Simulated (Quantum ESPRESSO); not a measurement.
# Atomic motion in the optical modes of AgBr

AgBr in the cubic space group F4̄3m. Drawn is one of the zone-centre modes. The arrows give direction and relative size of each atom's displacement. Modes computed with LDA in Quantum ESPRESSO (a plane-wave cutoff of 544 eV and 6 × 6 × 6 k-points), at the computed lattice constants.

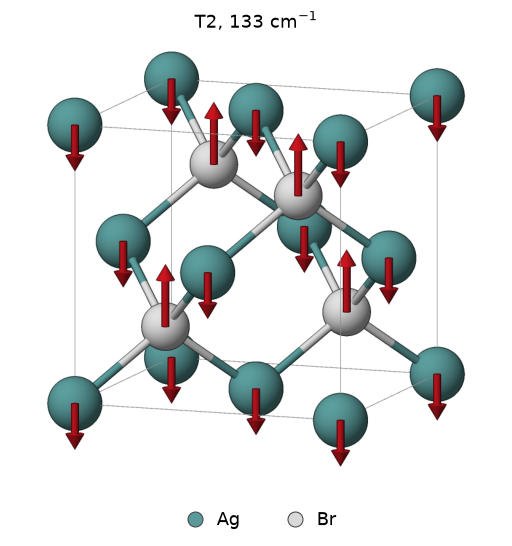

The T2 mode at 133 cm⁻¹ is threefold, so the motion can also point elsewhere; in it the Br and Ag atoms move against each other, Br 1.3 times as far as Ag, the inverse of their mass ratio. It absorbs infrared light. The electric field that a polar vibration sets up near the zone centre splits off a longitudinal mode at a higher frequency, which isn't drawn here.

AgBr normally takes another structure (Fm3̄m).

Measured cost of this study's runs, whether or not they are used above (LDA, AgBr, 2 atoms, k-mesh 6×6×6, cutoff 40 Ry), on shared hosts:

| program | run | hardware | wall time |
| --- | --- | --- | --- |
| Quantum ESPRESSO's pw.x | SCF | 4 MPI ranks of Arm Neoverse N1 | 7.5 s |
| Quantum ESPRESSO's ph.x | phonons by linear response | 4 MPI ranks of Arm Neoverse N1 | 2.5 min |
| Quantum ESPRESSO's dynmat.x | zone-centre modes, IR and Raman | 1 thread of Arm Neoverse N1 | 0.49 s |

Each time is that of one step. Some steps read the files of earlier runs, which need not all be listed here.

[This study's Quantum ESPRESSO runs used version 7.5.]
